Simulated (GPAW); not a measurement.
Two runs for the Cu K edge of atom 1 in CrCuO2 (R-3m). Run A: GPAW, LDA + U (Cr 3.7 eV and Cu 5 eV), full core hole (charged cell), 16-atom cell with 5.9 Å between holes, 3×3×3 k points, dipole transitions, Gaussian full width 1.55 eV up to 4 eV, rising linearly to 3.5 eV at 25 eV. Run B differs in one choice.

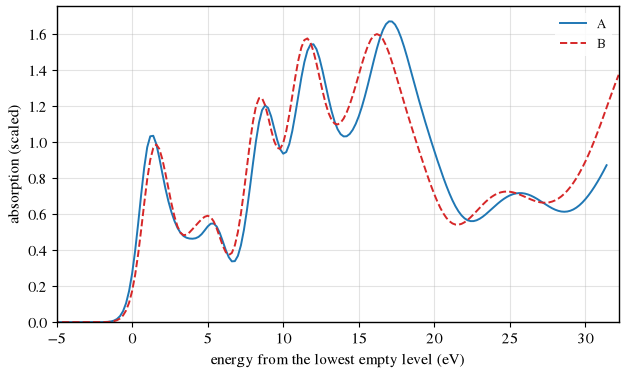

Energy from the lowest empty level; intensity scaled to a mean of 1 over the first 20 eV.

Question: What was changed?
a) the volume of the cell
b) the size of the supercell
c) the k mesh of the spectrum
d) the plane-wave cutoff

(a): run B changes the volume scale from 1 to 1.09. The scaled spectrum changes by 15 % r.m.s. The highest intensity below 24 eV goes from 17.0 eV (1.67) to 16.2 eV (1.60). Other settings could leave a like mark; this is the one that was changed.

Wall times of the underlying runs (GPAW, LDA+U, spin-polarised, CrCuO2, cutoff 500 eV), all on 2 MPI ranks of Arm Neoverse V1, shared host:

| run | atoms | k-mesh | spectrum's k-mesh | empty bands | core hole | wall time |
| --- | --- | --- | --- | --- | --- | --- |
| SCF | 4 | 10×10×10 | – | – | – | 7.7 min |
| core-level spectrum | 16 | 3×3×3 | 3×3×3 | 127 | FCH | 7.7 min |
| core-level spectrum | 16 | 3×3×3 | 3×3×3 | 136 | FCH | 8.9 min |

[Hosts, paths, dates, database ids (printed as entryN), source tags and the programs' standing remarks are cut or masked in the printed files.]

[Lists of maxima count a maximum above −3 eV only where it reaches 4 % of the highest in the window and stands out from its surroundings by 2 % of it (1.5 % where it reaches 55 %); shoulders and weaker maxima are passed over, and of the rest the first, up to two pre-edge ones and the few strongest are named.]
